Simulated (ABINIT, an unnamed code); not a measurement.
# Quasiparticle gap of AlN (P6_3/mmc) in ABINIT, part 3 of 3

How does a plane-wave GW calculation on AlN (P6_3/mmc) run from the first input to the gap?

ABINIT 10.8.3.22 (patched build); LDA and many-body steps on it, plane waves. Known limits of the many-body steps: not at the basis limit; coarse k mesh.

So far. Step 3 (Bands along the symmetry lines): The gap is 3.298 eV, as in the run before at this level. Step 4 (Empty states on the mesh, 3×3×2 mesh, 31 bands): On this mesh the gap is 3.298 eV.

## 5. Screening, 3×3×2 mesh, 27 bands, screening to 98 eV

The RPA dielectric matrix is built and inverted for each q.

This step: RPA screening on LDA, plane waves, norm-conserving pseudopotentials.

Input file run.abi:

```
acell 3*1.0 Angstrom
rprim 
  3.312115741816 -0.000000000004 0.000000000000
  -1.656057870905 2.868376372688 0.000000000000
  0.000000000000 0.000000000000 4.187563000000
ntypat 2
znucl 13 7
natom 4
typat 1 1 2 2
xred 
  0.333333333333 0.666666666667 0.750000000000
  0.666666666667 0.333333333333 0.250000000000
  0.333333333333 0.666666666667 0.250000000000
  0.666666666667 0.333333333333 0.750000000000
pp_dirpath "pseudos"
pseudos "Al.upf, N.upf"
ecut 36
ngkpt 3 3 2
nshiftk 1
shiftk 0 0 0
kptopt 1
chksymbreak 0
istwfk *1
occopt 1
irdwfk 1
optdriver 3
nband 27
ecuteps 3.6
inclvkb 2
awtr 1
symchi 1
indata_prefix "in"
outdata_prefix "out"
tmpdata_prefix "tmp"
```

Command:

```bash
abinit run.abi > log
```

Numbers of over 12 decimals in the logs are rounded to 6 here.

The program printed:

```text
.Version 10.8.3.22 of ABINIT. v10.8.2 released Aug 2026.

 Symmetries : space group P6_3/m m c (#194); Bravais hP (primitive hexag.)
[... echo of the input left out ...]
== DATASET  1 ==================================================================
-   mpi_nproc: 1, omp_nthreads: -1 (-1 if OMP is not activated)

--- !DatasetInfo
iteration_state: {dtset: 1, }
dimensions: {natom: 4, nkpt: 6, mband: 27, nsppol: 1, nspinor: 1, nspden: 1, mpw: 2794, }
cutoff_energies: {ecut:  36.0, pawecutdg:  -1.0, }
electrons: {nelect:   1.60000000E+01, charge:   0.00000000E+00, occopt:   1.00000000E+00, tsmear:   1.00000000E-02, }

 SCREENING: Calculation of the susceptibility and dielectric matrices

 Based on a program developped by R.W. Godby, V. Olevano, G. Onida, and L. Reining.
 Incorporated in ABINIT by V. Olevano, G.-M. Rignanese, and M. Torrent.
.Using double precision arithmetic ; gwpc =  8

[... cell and pseudopotentials left out ...]
--------------------------------------------------------------------------------

 ==== K-mesh for the wavefunctions ====
 Number of points in the irreducible wedge :     6
[... list of points left out ...]
 Together with 24 symmetry operations and time-reversal symmetry
 yields    18 points in the full Brillouin Zone.

 ==== Q-mesh for the screening function ====
 Number of points in the irreducible wedge :     6
[... list of points left out ...]
 Together with 24 symmetry operations and time-reversal symmetry
 yields    18 points in the full Brillouin Zone.

 setmesh: FFT mesh size selected  =    24x   24x   30
          total number of points  =        17280

 vcoul_init : cutoff-mode = AUXILIARY_FUNCTION
 q-points for optical limit:   1
     1)      0.000010    0.000020    0.000030

- screening: taking advantage of time-reversal symmetry
- Maximum band index for partially occupied states nbvw = 8
- Remaining bands to be divided among processors   nbcw = 19
- Number of bands treated by each node ~19

 Number of electrons calculated from density =   16.0000; Expected =   16.0000
 average of density, n =  0.059596
 r_s =    1.5882
 omega_plasma =   23.5486 [eV]

 calculating chi0 at frequencies [eV] :
  1    0.000000E+00    0.000000E+00
  2    0.000000E+00    2.354864E+01

--------------------------------------------------------------------------------
  q-point number  1        q = ( 0.000000, 0.000000, 0.000000) [r.l.u.]
--------------------------------------------------------------------------------
[... chi0 elements left out ...]
 For q-point:  0.000010 0.000020 0.000030
  dielectric constant =   4.8977
  dielectric constant without local fields =   5.3221

  Average fulfillment of the sum rule on Im[epsilon] for q-point    1 :     34.50  [%]
[... wings left out ...]
  q-point number  2        q = ( 0.333333, 0.000000, 0.000000) [r.l.u.]
--------------------------------------------------------------------------------
[... chi0 elements left out ...]
  Average fulfillment of the sum rule on Im[epsilon] for q-point    2 :     52.94  [%]

 [... 4 further q-points ...]
```

This step gave:

```yaml
eps_infinity_with_local_fields_on_this_mesh_along_the_program_s_q_direction: 4.898
the_same_without_local_fields: 5.322
plasma_frequency: 23.55 eV
plane_waves_in_the_screening_matrix: 97
```

Local fields lower ε∞ by 8 %. On a Γ-centred mesh this coarse the value itself is usually too large, while a short band sum pulls it down.

## 6. Self-energy, 3×3×2 mesh, 27 bands, screening to 98 eV

The self-energy is evaluated for the states that the input lists, and the levels follow from it, in one-shot runs by the linearised quasiparticle equation.

This step: G0W0 on LDA, plane waves, norm-conserving pseudopotentials.

Changes to run.abi since step 5:

```diff
@@ -25,8 +25,15 @@
 irdwfk 1
-optdriver 3
+optdriver 4
 nband 27
+gwcalctyp 0
+ecutsigx 36
+symsigma 1
+nkptgw 1
+kptgw 
+  0.0000000000 0.0000000000 0.0000000000
+bdgw 
+  6 10
 ecuteps 3.6
-inclvkb 2
-awtr 1
-symchi 1
+irdscr 1
+ppmodel 1
 indata_prefix "in"
```

Command:

```bash
abinit run.abi > log
```

The program printed:

```text
.Version 10.8.3.22 of ABINIT. v10.8.2 released Aug 2026.

 Symmetries : space group P6_3/m m c (#194); Bravais hP (primitive hexag.)
[... echo of the input left out ...]
== DATASET  1 ==================================================================
-   mpi_nproc: 1, omp_nthreads: -1 (-1 if OMP is not activated)

--- !DatasetInfo
iteration_state: {dtset: 1, }
dimensions: {natom: 4, nkpt: 6, mband: 27, nsppol: 1, nspinor: 1, nspden: 1, mpw: 2794, }
cutoff_energies: {ecut:  36.0, pawecutdg:  -1.0, }
electrons: {nelect:   1.60000000E+01, charge:   0.00000000E+00, occopt:   1.00000000E+00, tsmear:   1.00000000E-02, }

 SIGMA: Calculation of the GW corrections

 Based on a program developped by R.W. Godby, V. Olevano, G. Onida, and L. Reining.
 Incorporated in ABINIT by V. Olevano, G.-M. Rignanese, and M. Torrent.
.Using double precision arithmetic ; gwpc =  8

[... cell and pseudopotentials left out ...]
--------------------------------------------------------------------------------

 ==== K-mesh for the wavefunctions ====
 Number of points in the irreducible wedge :     6
[... list of points left out ...]
 Together with 24 symmetry operations and time-reversal symmetry
 yields    18 points in the full Brillouin Zone.

 ==== Q-mesh for screening function ====
 Number of points in the irreducible wedge :     6
[... list of points left out ...]
 Together with 24 symmetry operations and time-reversal symmetry
 yields    18 points in the full Brillouin Zone.

 vcoul_init : cutoff-mode = AUXILIARY_FUNCTION
 q-points for optical limit:   1
     1)      0.000010    0.000020    0.000030
 setmesh: FFT mesh size selected  =    36x   36x   48
          total number of points  =        62208

 Number of electrons calculated from density =   16.0000; Expected =   16.0000
 average of density, n =  0.059596
 r_s =    1.5882
 omega_plasma =   23.5486 [eV]

 === KS Band Gaps ===
  >>>> For spin  1
   Minimum direct gap =   3.2978 [eV], located at k-point      :   0.0000  0.0000  0.0000
   Fundamental gap    =   3.2978 [eV], Top of valence bands at :   0.0000  0.0000  0.0000
                                       Bottom of conduction at :   0.0000  0.0000  0.0000
 SIGMA fundamental parameters:
 PLASMON POLE MODEL  1
 number of plane-waves for SigmaX                 2763
 number of plane-waves for SigmaC and W             97
 number of plane-waves for wavefunctions          2763
 number of bands                                    27
 number of independent spin polarizations            1
 number of spinorial components                      1
 number of k-points in IBZ                           6
 number of q-points in IBZ                           6
 number of symmetry operations                      24
 number of k-points in BZ                           18
 number of q-points in BZ                           18
 number of frequencies for dSigma/dE                 9
 frequency step for dSigma/dE [eV]                0.25
 number of omega for Sigma on real axis              0
 max omega for Sigma on real axis  [eV]           0.00
 zcut for avoiding poles [eV]                     0.10

 EPSILON^-1 parameters (SCR file):
 dimension of the eps^-1 matrix on file             97
 dimension of the eps^-1 matrix used                97
 number of plane-waves for wavefunctions          2763
 number of bands                                    27
 number of q-points in IBZ                           6
 number of frequencies                               2
 number of real frequencies                          1
 number of imag frequencies                          1

 matrix elements of self-energy operator (all in [eV])

 Perturbative Calculation

--- !SelfEnergy_ee
iteration_state: {dtset: 1, }
kpoint     : [   0.000,    0.000,    0.000, ]
spin       : 1
KS_gap     :    3.298
QP_gap     :    4.434
Delta_QP_KS:    1.136
data: !SigmaeeData |
     Band     E0 <VxcDFT>   SigX SigC(E0)      Z dSigC/dE  Sig(E)    E-E0       E
        6   5.877 -16.550 -20.610   4.039   0.796  -0.256 -16.567  -0.017   5.859
        7   5.877 -16.550 -20.610   4.039   0.796  -0.256 -16.567  -0.017   5.859
        8   7.479 -17.371 -20.916   3.797   0.799  -0.251 -17.169   0.202   7.681
        9  10.777 -12.544  -7.617  -3.302   0.823  -0.215 -11.206   1.338  12.114
       10  11.740 -10.531  -5.315  -3.508   0.836  -0.196  -9.103   1.428  13.167

== END DATASET(S) ==============================================================
================================================================================

 -outvars: echo values of variables after computation  --------
           etotal      0.0000000000E+00
            nband          27
             nkpt           6
          spgroup         194
 [... the other variables as echoed above ...]

 Calculation completed.
```

This step gave:

- G0W0 gap on the points computed: 4.433 eV
- starting gap on the mesh: 3.298 eV
- k of the valence top: 0, 0, 0
- k of the conduction bottom: 0, 0, 0
- Z at the valence top: 0.799
- Z at the conduction bottom: 0.823
- least direct G0W0 gap on the computed points: 4.433 eV

The gap on the mesh goes from 3.30 eV to 4.43 eV, a correction of +1.14 eV.

Limits: finite bands, cutoff and mesh; coarse k mesh. v1 is the top filled band, c1 the lowest empty one. The levels before and after the correction (eV, zero at the valence-band top of each column):

|  | conduction bottom | valence top |
| --- | --- | --- |
| Kohn-Sham | 3.30 | 0.00 |
| G0W0 | 4.43 | 0.00 |

|  | level | energy (eV) |
| --- | --- | --- |
| Kohn-Sham | Γ v3-v2 | -1.602 |
| Kohn-Sham | Γ v1 | 0.000 |
| Kohn-Sham | Γ c1 | 3.298 |
| Kohn-Sham | Γ c2 | 4.261 |
| G0W0 | Γ v3-v2 | -1.822 |
| G0W0 | Γ v1 | 0.000 |
| G0W0 | Γ c1 | 4.433 |
| G0W0 | Γ c2 | 5.486 |

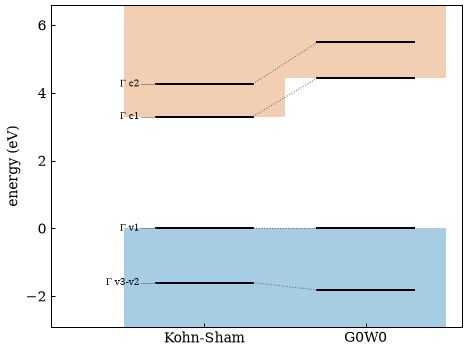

Levels before and after the correction. Shaded: valence and conduction bands.

## 8. Results

| Quantity | Value |
| --- | --- |
| LDA gap | 3.30 eV, direct |
| G0W0 gap on the mesh | 4.43 eV |
| GW settings | 3×3×2 mesh, 27 bands, screening to 98 eV, Godby-Needs plasmon pole |
| known limits | not at the basis limit; coarse k mesh |

G0W0 moves the gap on the mesh from 3.30 eV to 4.43 eV (+1.14 eV), with Z of 0.80 and 0.82 at the edges. Local fields lower the RPA ε∞ on this mesh from 5.32 to 4.90; a Γ-centred mesh this coarse tends to raise both, most where the direct gap is narrow, while a short band sum lowers them. Only 1 of the mesh's irreducible points was corrected, so a valley elsewhere could overtake. The dearest step here is «bands along the symmetry lines». Bands and cutoff are finite, so the gap is not at the basis limit. The miss can reach some tenths of an eV and take either sign; the mesh is an error of its own. In the G0W0 run levels were corrected at 1 k point alone, so a gap called «on the mesh» is the least over those, and an edge elsewhere would be missed. The 3×3×2 mesh is coarse for this cell, which bears on the long-range parts of exchange and screening.

[Paths, hosts, dates, memory and timing lines, banners, echoed tables and standing remarks are left out of the program output.]

[Logs are printed without paths, hosts, clocks, repeated set-up lines and the standing remarks that a program may print on its own settings, such as how far it seeks lower states.]

[Runs of the session that timed out or met a known fault of the program may be left out.]

[Hosts, paths, dates, database ids (printed as entryN), source tags and the programs' standing remarks are cut or masked in the printed files.]

[G0W0 gaps are taken among the corrected bands and points alone; a level outside them can change the order at an edge.]

[Where the unnamed code stands beside ABINIT at settings called matched, ABINIT's density can come from a denser mesh and the files from another edition; pairs whose starting gaps differed by over 0.03 eV were left out, so agreement reads better than it is.]
